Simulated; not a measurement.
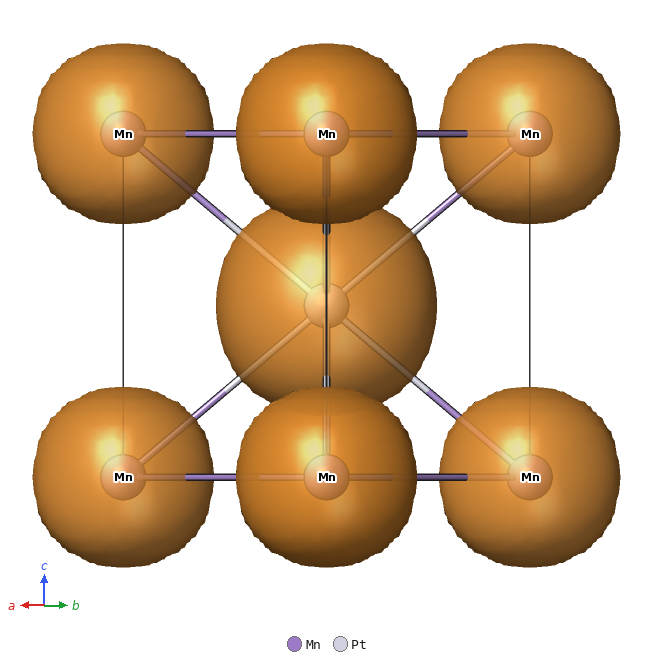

MnPt. Isosurface of the valence pseudo-density at 0.5 e/Å³ (orange), seen along [110]. Sticks mark near contacts.

Space group P4/mmm; spin-polarised.

Computed with DFT PBE, scalar-relativistic, plane waves, PAW.

The density is the valence pseudo-density of a PAW calculation; it isn't the true density close to the nuclei.

Q: What does this surface tell about the bonding?

A: At this value the density breaks into separate islands; it holds about 85 % of the electrons treated as valence (semicore included). It bridges none of the near contacts. It is pinched off along the shortest Mn–Pt (2.72 Å), Mn–Mn (2.94 Å) and Pt–Pt (2.94 Å) contacts. On the grid the lowest density along these lines, outside the cores, is 0.3 e/Å³ (Mn–Pt, 2.72 Å), 0.17 e/Å³ (Mn–Mn, 2.94 Å) and 0.31 e/Å³ (Pt–Pt, 2.94 Å).

The run behind this (2 atoms in its input) needed 12 s of wall time on one thread of AMD EPYC 9R45 (Zen 5). The host was shared, so the time is rough. The program was a development build.
